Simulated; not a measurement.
# LiF (Fm-3m):Li_i (8-fold void), thermodynamic levels from a 54-atom cell

Wanted: the transition levels of a self-interstitial in LiF (Fm-3m), from a cell of 54 host atoms with 1 Li put in.

Program: an electronic-structure code. Level of theory: place-levels on HSE06 runs: charge-transition levels and formation energies with image-charge correction and potential alignment at the atomic sites; PAW set soft_1. Results are calculated unless marked as measured.

## (1) The structure

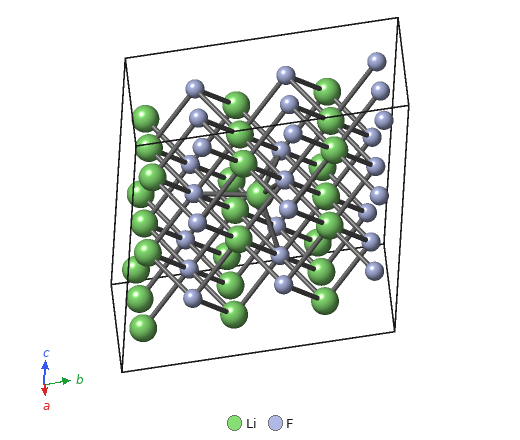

The starting structure, seen slightly off an axis (lithium green, fluorine light blue). Bonds to atoms that aren't drawn are left out.

The cell holds 55 atoms: 28 Li and 27 F. Its edges and angles: a = 8.499 Å, b = 8.499 Å, c = 8.499 Å, α = 60.0°, β = 60.0°, γ = 60.0°. It derives from LiF (space group Fm-3m). Nearest the centre at fractional (0.083, 0.750, 0.750): Li55 at 0.00 Å, Li17 at 1.73 Å, F54 at 1.73 Å, F16 at 1.73 Å, F12 at 1.73 Å, Li5 at 1.73 Å, Li13 at 1.73 Å, Li35 at 1.73 Å.

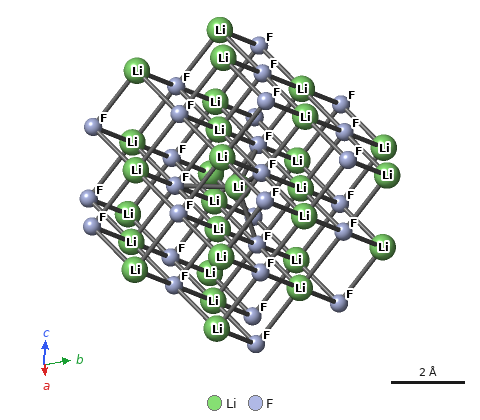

The atoms within 5 Å of the centre.

Structure file:

```xyz
55
Lattice="0.0000 6.0099 6.0099 6.0099 0.0000 6.0099 6.0099 6.0099 0.0000" Properties=species:S:1:pos:R:3 pbc="T T T"
Li    0.0000    0.0000    0.0000
F     2.0033    2.0033    2.0033
Li    2.0033    2.0033    0.0000
F     4.0066    4.0066    2.0033
Li    4.0066    4.0066    0.0000
F     6.0099    6.0099    2.0033
Li    2.0033    0.0000    2.0033
F     4.0066    2.0033    4.0066
Li    4.0066    2.0033    2.0033
F     6.0099    4.0066    4.0066
Li    6.0099    4.0066    2.0033
F     8.0132    6.0099    4.0066
Li    4.0066    0.0000    4.0066
F     6.0099    2.0033    6.0099
Li    6.0099    2.0033    4.0066
F     8.0132    4.0066    6.0099
Li    8.0132    4.0066    4.0066
F    10.0165    6.0099    6.0099
Li    0.0000    2.0033    2.0033
F     2.0033    4.0066    4.0066
Li    2.0033    4.0066    2.0033
F     4.0066    6.0099    4.0066
Li    4.0066    6.0099    2.0033
F     6.0099    8.0132    4.0066
Li    2.0033    2.0033    4.0066
F     4.0066    4.0066    6.0099
Li    4.0066    4.0066    4.0066
F     6.0099    6.0099    6.0099
Li    6.0099    6.0099    4.0066
F     8.0132    8.0132    6.0099
Li    4.0066    2.0033    6.0099
F     6.0099    4.0066    8.0132
Li    6.0099    4.0066    6.0099
F     8.0132    6.0099    8.0132
Li    8.0132    6.0099    6.0099
F    10.0165    8.0132    8.0132
Li    0.0000    4.0066    4.0066
F     2.0033    6.0099    6.0099
Li    2.0033    6.0099    4.0066
F     4.0066    8.0132    6.0099
Li    4.0066    8.0132    4.0066
F     6.0099   10.0165    6.0099
Li    2.0033    4.0066    6.0099
F     4.0066    6.0099    8.0132
Li    4.0066    6.0099    6.0099
F     6.0099    8.0132    8.0132
Li    6.0099    8.0132    6.0099
F     8.0132   10.0165    8.0132
Li    4.0066    4.0066    8.0132
F     6.0099    6.0099   10.0165
Li    6.0099    6.0099    8.0132
F     8.0132    8.0132   10.0165
Li    8.0132    8.0132    8.0132
F    10.0165   10.0165   10.0165
Li    9.0148    5.0082    5.0082
```

The host's dielectric constants go in as inputs: 2.09 for the electrons alone, 9.46 with the ions, from a response run on this crystal (DFPT, PBEsol) at that run's own cell.

The cell's shortest repeat is 8.5 Å.

## (2) What was run first

A transition level is the Fermi level at which two charge states cost the same, so each charge needs its own total energy, at its own relaxed structure.

Each atom starts 0.05 Å or so off its site in a random direction: a symmetric start keeps its symmetry, and would miss off-centre moves and Jahn–Teller distortions. Forces are taken at one point at (¼, ¼, ¼). The cell holds 1 electron more than the neutral one, with a uniform background that keeps it neutral on the whole.

One state's input; the others differ in charge, spin, start and seed, and in occupations where the table says so.

The input, qm1.relax/input.yaml:

```yaml
crystal:
  lattice:
    - [0.0, 2.00329385, 2.00329385]
    - [2.00329385, 0.0, 2.00329385]
    - [2.00329385, 2.00329385, 0.0]
  atoms:
    - { symbol: Li, position: [0.0, 0.0, 0.0] }
    - { symbol: F, position: [0.5, 0.5, 0.5] }
  supercell: [3, 3, 3]
  defects: [{ interstitial: { symbol: Li, position: [0.083333, 0.75, 0.75] } }]
total_charge: -1
basis:
  ecutwfc: 420
  xc_grid: 2
hamiltonian:
  xc: pbesol
  pseudopotentials: { kind: paw, paw: { folder: soft_1 }, xc_functional: pbe }
kpoints:
  mp_grid: { grid: [1, 1, 1], shift: [0.25, 0.25, 0.25] }
scf:
  occupations: { method: fixed }
  max_iter: 60
output:
  forces: true
  charged_corrections:
    epsilon: 2.09
    static_epsilon: 9.46
    defect_position: [0.083333, 0.75, 0.75]
relax:
  f_tol: 0.02
  max_steps: 60
  random_displacement: { amplitude: 0.05, seed: 2152 }
checkpoint:
  write: "../qm1.relax.run"
  compress: false
  write_wavefunctions: true
  write_every: 100000
```

The run is started by

```sh
$ dft run input.yaml --threads 4 --pin off --max-ram 14131MiB --backend cpu --events-out ev --progress --plain --runs-dir out
```

Exact exchange opens the gap and lessens the self-interaction that spreads bound carriers; this run is a single point that starts from the saved hybrid relaxation.

The run of this state that the levels use, under HSE06:

The input, qm1.hybq/input.yaml:

```yaml
crystal:
  checkpoint: "../qm1.hrelax.run"
  host: checkpoint
total_charge: -1
basis:
  ecutwfc: 420
  xc_grid: 2
hamiltonian:
  xc: hse06
  pseudopotentials: { kind: paw, paw: { folder: soft_1 } }
kpoints:
  mp_grid: { grid: [1, 1, 1], shift: [0.25, 0.25, 0.25] }
scf:
  occupations: { method: fixed }
  max_iter: 60
output:
  forces: true
  charged_corrections:
    epsilon: 2.09
    static_epsilon: 9.46
    defect_position: [0.083333, 0.75, 0.75]
  eigenvalues: true
checkpoint:
  read: "../qm1.hrelax.run"
  write: "../qm1.hybq.run"
  compress: false
  write_wavefunctions: false
  write_every: 100000
```

Relaxations under PBEsol at one point at (¼, ¼, ¼); times on 4 threads of Arm Neoverse V1, shared host:

```
charge  moment (μB)  occupations    outcome  steps  largest displacement against the far atoms (Å)  time
    −1            0        fixed  converged     17                                            1.05  62 s
     0            1        fixed  converged      6                                            0.40  40 s
    +1            0        fixed  converged      6                                            0.37  20 s
```

Relaxations under HSE06 at the zone centre alone; times on 4 threads of Arm Neoverse V1, shared host:

```
charge  moment (μB)  occupations    outcome  steps  largest displacement against the far atoms (Å)  time
    −1            0        fixed  converged      3                                            1.06  80 s
     0            1        fixed  converged      1                                            0.40  64 s
    +1            0        fixed  converged      2                                            0.38  49 s
```

Single points under HSE06 at one point at (¼, ¼, ¼); times on 4 threads of Arm Neoverse V1, shared host:

```
charge  moment (μB)  occupations    outcome   time
    −1            0        fixed  converged   76 s
     0            1        fixed  converged  3 min
    +1            0        fixed  converged   72 s
```

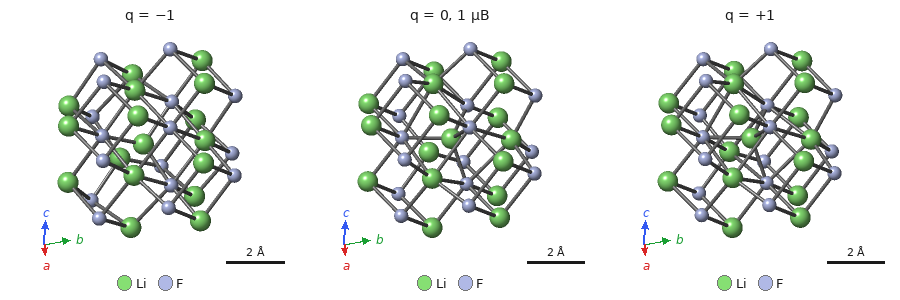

The structures near the centre after relaxation with HSE06, by charge.

Distances (Å) from Li55 to the nearest atoms after relaxation with HSE06:

```
charge  moment (μB)      1.      2.      3.       4.       5.       6.
    −1            0  F 1.79  F 1.79  F 1.79  Li 2.16  Li 2.21  Li 2.21
     0            1  F 1.75  F 1.75  F 1.75   F 1.75  Li 2.12  Li 2.12
    +1            0  F 1.73  F 1.73  F 1.73   F 1.73  Li 2.10  Li 2.10
```

## (3) Levels against the band edges, HSE06, the zone centre alone

Exact exchange opens the gap and lessens the self-interaction that spreads bound carriers; this run is a single point that starts from the saved hybrid relaxation.

qm1.hyb/input.yaml, as its differences from qm1.hybq/input.yaml of step 2:

```diff
@@ -11,3 +11,3 @@
 kpoints:
-  mp_grid: { grid: [1, 1, 1], shift: [0.25, 0.25, 0.25] }
+  mp_grid: { grid: [1, 1, 1] }
 scf:
@@ -22,5 +22,7 @@
   eigenvalues: true
+  eigenstates: { localisation: true }
+  populations: true
 checkpoint:
   read: "../qm1.hrelax.run"
-  write: "../qm1.hybq.run"
+  write: "../qm1.hyb.run"
   compress: false
```

The job ended after 26 s (4 threads of Arm Neoverse V1, shared host; peak memory 0.96 GiB; 91 s of CPU time).

The input, levels.hyb.yaml:

```yaml
host:
  run: host.hyb.run
states: [qm1.hyb.run, q0_M1.hyb.run, qp1.hyb.run]
geometry_from:
  qm1.hyb.run: qm1.hrelax.run
  q0_M1.hyb.run: q0_M1.hrelax.run
  qp1.hyb.run: qp1.hrelax.run
chemical_potentials:
  Li:
    energy: -204.741203
    dataset: <sha256 of the dataset>
```

The run is started by

```sh
$ dft place-levels levels.hyb.yaml -- --threads 4 --pin off --max-ram 14131MiB
```

Numbers of over 12 decimals in the logs are rounded to 6 here.

Log:

```text
(+1/0) 10.879 eV above the valence edge, 0.679 eV under the conduction edge; not on the lower envelope
(0/-1) 10.403 eV above the valence edge, 1.155 eV under the conduction edge; not on the lower envelope
(+1/-1) 10.641 eV above the valence edge, 0.917 eV under the conduction edge: charges between them are lowest nowhere
formation energy of charge +1: -5.506 eV with the Fermi level at the valence edge
formation energy of charge 0: +5.374 eV with the Fermi level at the valence edge
formation energy of charge -1: +15.777 eV with the Fermi level at the valence edge
  edges by hse06, gap 11.559 eV; the host is sampled to repeats of 8.50 Å
[... the lines on each state left out ...]
```

Wall time 0.19 s (4 threads).

Under HSE06 the gap is 11.56 eV, (+1/0) 10.88, (0/−1) 10.40 eV; the steps are inverted, so the lowest state changes at (+1/−1) 10.64 eV.

## (4) Placing the levels, HSE06, one point at (¼, ¼, ¼)

A charged cell interacts with its images and the background, and its potential has another zero than the host's. place-levels removes the first by a point-charge model, screened by the static dielectric constant since the ions have relaxed around the charge, and the second by comparing potentials at atoms far from the defect.

The host is a run of the defect-free crystal in the same cutoffs, grids and k-points, so that basis and sampling errors cancel in part in the differences. The host is run in a cell of 2 atoms on a matching mesh. Its band edges are searched through the zone by a band path, so the gap is smaller than, or equal to, that on the mesh. Chemical potentials are energies per atom of Li (bcc), run with the same functional and cutoff.

The input, levels.hybq.yaml:

```yaml
host:
  run: host.hybq.run
states: [qm1.hybq.run, q0_M1.hybq.run, qp1.hybq.run]
geometry_from:
  qm1.hybq.run: qm1.hrelax.run
  q0_M1.hybq.run: q0_M1.hrelax.run
  qp1.hybq.run: qp1.hrelax.run
chemical_potentials:
  Li:
    energy: -204.741203
    dataset: <sha256 of the dataset>
```

The run is started by

```sh
$ dft place-levels levels.hybq.yaml -- --threads 4 --pin off --max-ram 14131MiB
```

Log:

```text
[... repeated set-up lines and file paths are left out, and long positions are rounded to six places ...]
[...]
formation energy of charge +1: -5.501 eV with the Fermi level at the valence edge
formation energy of charge 0: +5.575 eV with the Fermi level at the valence edge
formation energy of charge -1: +15.908 eV with the Fermi level at the valence edge
  edges by hse06, gap 11.551 eV; the host is sampled to repeats of 8.50 Å
  the defect's cells are sampled to repeats of 8.50 Å, like sampling
  charge +1: -27644.6357 eV with its correction of +0.464 eV, at epsilon 9.46, aligned at sites: +0.1735 eV, mean over 22 atomic sites at or beyond 4.25 Å from the defect at [0.0833, 0.7500, 0.7500], with +0.000000 for the charge's moments and without [...]
  charge 0: +0.000 eV for its dipole among its images, +0.000 omitted
  charge -1: -27624.4647 eV with its correction of +0.171 eV, at epsilon 9.46, aligned at sites: +0.1197 eV, mean over 22 atomic sites at or beyond 4.25 Å from the defect at [0.0833, 0.7500, 0.7500], with +0.000000 for the charge's moments and without [...]
  of the host: (host) hybrid's levels can ripple along a path where its exchange mesh is coarse, and an extremum then takes the crest, of which none of its warnings tells: converge the edges in the exchange mesh (kpoints.mp_grid)
  of states[2] (qp1.hybq.run): how wide its charge is, is not read beside other atoms or cores, and a band state would take no correction. [...]
  of states[1] (q0_M1.hybq.run): gap_may_close_across_zone; stability_check_not_made; of the run under geometry_from: gap_may_close_across_zone; of the run under geometry_from: stability_check_not_made
  of states[0] (qm1.hybq.run): how wide its charge is, is not read beside other atoms or cores, and a band state would take no correction. [...]
```

Elapsed: 0.18 s, on 4 threads.

Under HSE06 the gap is 11.55 eV, (+1/0) 11.08, (0/−1) 10.33 eV; the steps are inverted, so the lowest state changes at (+1/−1) 10.70 eV; the stage before (HSE06, at other k-points) gave a gap of 11.56 eV and levels within 0.20 eV of these.

Levels between the charges placed, in eV above the valence top:

```
       gap (eV)  (+1/0)  (0/−1)
HSE06     11.55   11.08   10.33
```

Corrections by state:

```
charge  moment (μB)  image terms and alignment (eV)  band filling (eV)  ε used  over the lowest of its charge, as the program ranks them, band filling apart (eV)
    +1          0.0                           0.464                  -    9.46                                                                              0.000
     0          1.0                           0.000                  -       -                                                                              0.000
    −1          0.0                           0.171                  -    9.46                                                                              0.000
```

From the program's caveats on the states, each cut to its opening words:

- charge +1, −1: how wide its charge is, is not read beside other atoms or cores, and a band state would take no correction
- charge +1: its alignment with the host at atomic sites is doubtful: the mean over the far sites moves by -0.0535 eV from their farther parts to their nearer, more than [...]
- charge +1: its displacements don't fall off away from the defect: farther atoms stand 0.013 Å off the host's places
- charge 0 (1 μB): flagged: gap may close across zone
- charge 0 (1 μB): flagged: stability check not made
- charge −1: its alignment with the host at atomic sites is doubtful: a part of the defect, Li at [0.9504, 0.6158, 0.6157], stands 2.79 Å off the defect's place or the [...]
- charge −1: its alignment with the host at atomic sites is doubtful: the mean over the far sites moves by -0.0833 eV from their farther parts to their nearer, more than [...]
- charge −1: its displacements don't fall off away from the defect: farther atoms stand 0.033 Å off the host's places

Chemical potentials of the elements' reference phases, run alike. Formation energy by charge state (elemental references; gap 11.55 eV):

```
charge  at valence top (eV)  at conduction bottom (eV)  correction included (eV)
    +1                -5.50                       6.05                      0.46
     0                 5.57                       5.57                      0.00
    −1                15.91                       4.36                      0.17
```

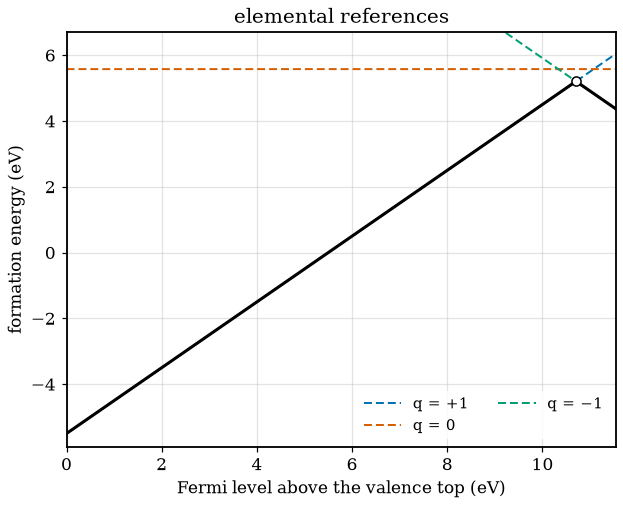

Formation energy against Fermi level; the thick line follows the lowest charge state and circles mark the transition levels.

Charge transition levels, in eV, zero at the valence-band top of the host:

```
                    conduction bottom  valence top
Li_i (8-fold void)              11.55         0.00
```

```
                      level  energy (eV)
Li_i (8-fold void)  (+1/−1)        10.70
```

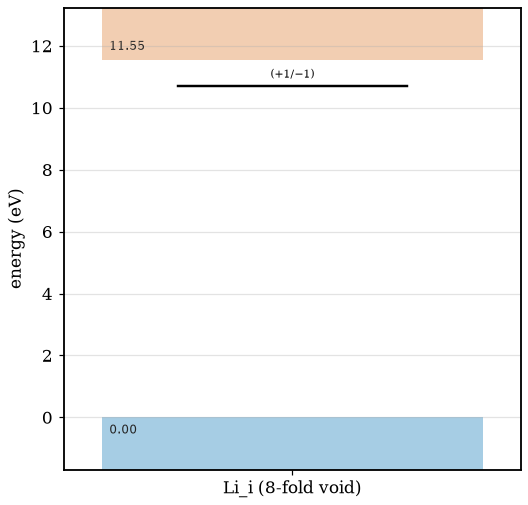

Charge transition levels. Shaded: valence and conduction bands.

## (5) The ladder

Levels between neighbouring charges, in eV above each run's own valence top:

```
                          gap (eV)  (+1/0)  (0/−1)  CPU time a state at this stage (restarts are quicker than cold starts)
HSE06, zone centre alone     11.56   10.88   10.40                                                                 2.1 min
        HSE06, (¼, ¼, ¼)     11.55   11.08   10.33                                                                 6.7 min
```

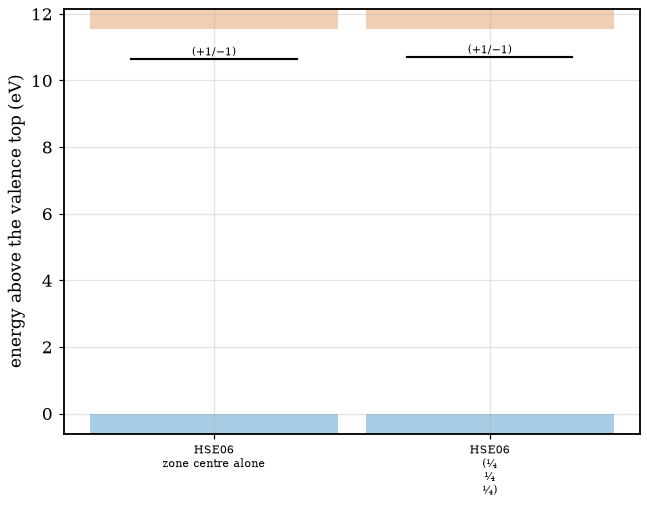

Levels between stable charges at each rung, each against its own band edges (shaded).

## (6) What came out

```yaml
gap_of_the_host: 11.55 eV (HSE06)
level_plus_1_over_0: 11.08 eV above the valence top, not a change between lowest states
level_0_minus_1: 10.33 eV above the valence top, not a change between lowest states
level_plus_1_minus_1: 10.70 eV above the valence top
lowest_of_the_charges_placed_just_above_the_valence_top_0p02_ev: +1
lowest_of_the_charges_placed_just_below_the_conduction_bottom_0p02_ev: −1
lowest_formation_energy_at_mid_gap_of_the_charges_run_elemental_references: 0.27 eV
```

In words: Of the charges placed (−1, 0 and +1), the lowest changes at 10.70 eV (+1/−1) above the valence top, in a gap of 11.55 eV. (+1/−1) passes over charge 0, which lies 0.37 eV above the two there; a lower structure or spin state of it, if missed, would change that. Charges above +1 and below −1 were not placed, so these runs say nothing of levels that involve them. States placed: +1 at 0 μB; 0 at 1 μB; −1 at 0 μB. Other spin states or structures, where not listed, weren't placed. Under HSE06, the change of sampling (the zone centre alone against one point at (¼, ¼, ¼)) moves a level by 0.20 eV, which is the scale of doubt on levels at the coarser sampling. The program doubts the alignment of potentials for at least one state, a sign that the cell is small. What this leaves open: one k-point off the zone centre stands for the whole zone; the images are only 8.5 Å apart; where a gas molecule sets a chemical potential or the host's formation energy, its binding is uncorrected.

[Logs are printed without paths, hosts, clocks, repeated set-up lines and the standing remarks that a program may print on its own settings, such as how far it seeks lower states.]

[Hosts, paths, dates, database ids (printed as entryN), source tags and the programs' standing remarks are cut or masked in the printed files.]

[Where a table of states has a column of steps, it counts the stored structures, which are thinned; the runs took as many ionic steps or more.]

[A defect's name tells the site on which it was built; relaxed atoms can leave that site.]

[For some hosts the program warned that the k-mesh of the response run may be too coarse for force constants and the static dielectric constant; such warnings are not shown here.]
